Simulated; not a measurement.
# Which axis? Three views of HfBe₅

HfBe₅, hexagonal, space group P6/mmm (No. 191), a = 4.497 Å and c = 3.418 Å. The picture shows the structure after relaxing cell and atoms with PBEsol.

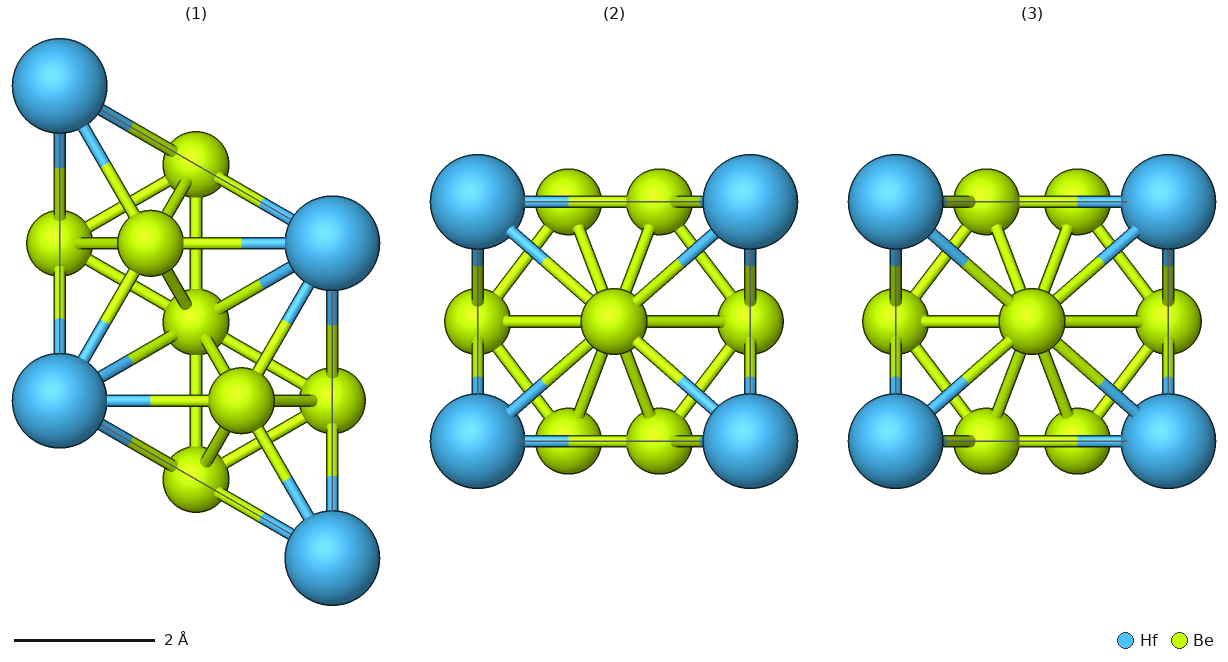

**Which panel looks down c?** Panel (1). Down c the outline of a hexagonal cell is a rhombus with angles of 60° and 120°, 4.50 Å on a side. The other two show rectangles of 3.89 by 3.42 Å, since a and b make an angle of 120° and so one of them is seen foreshortened.

Atoms that lie behind one another merge in such a view: the 17 balls drawn show at 11 places down a, 11 places down b and 11 places down c.

The run says nothing on whether this crystal structure is the stable one.

Measured cost: 20 s on 4 threads of Arm Neoverse N1, shared host (cell relaxation, PBEsol, HfBe5, 6 atoms, k-mesh 12×12×12, cutoff 420 eV).
